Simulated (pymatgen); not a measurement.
# Mn₂GeO₄ seen with X-rays and with neutrons

Mn₂GeO₄ (space group Pnma, No. 62), with a = 10.691 Å, b = 6.295 Å and c = 5.064 Å (computed by DFT). Both patterns were computed from this one structure by kinematic theory, for Mo Kα₁ radiation (0.7093 Å) and neutrons of 2.52 Å (nuclear scattering alone). The axis Q = 4π sin θ/λ doesn’t depend on the wavelength, so lines of the same planes stand at the same place.

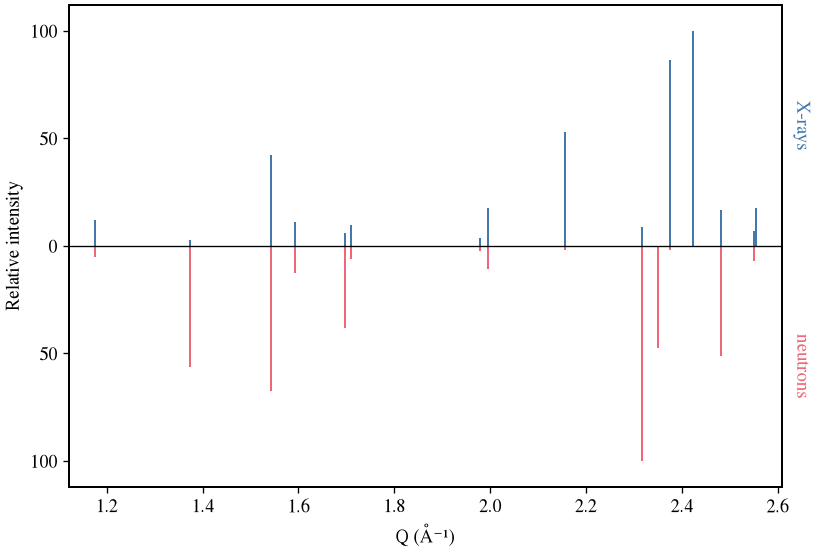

In the range that both cover, (121) (d = 2.593 Å) is the strongest line with X-rays and (220) (d = 2.712 Å) with neutrons. (220) goes from 9 % with X-rays to 100 % with neutrons. (311) goes from 86 % with X-rays to 2 % with neutrons. X-rays scatter from electrons, so Ge with 32 of them outweighs O with 8, and the atoms' scattering falls off towards high Q. Neutrons scatter from nuclei, without such a fall-off, and with scattering lengths that have nothing to do with the number of electrons: 8.2 fm for Ge, −3.7 fm for Mn and 5.8 fm for O. The negative sign of Mn means a phase opposite to that of the other nuclei. The X-ray pattern was computed with B factors of 1.2 to 2.2 Å², the neutron pattern with the atoms at rest. Both patterns are scaled to their strongest line in the range shown; lines under about 1 % are missing.

Wall times of the underlying runs (pymatgen, Mn2GeO4), all on 1 thread of Arm Neoverse V2, shared host:

| run | wall time |
| --- | --- |
| X-ray powder pattern | 1.3 s |
| neutron powder pattern | 1.1 s |
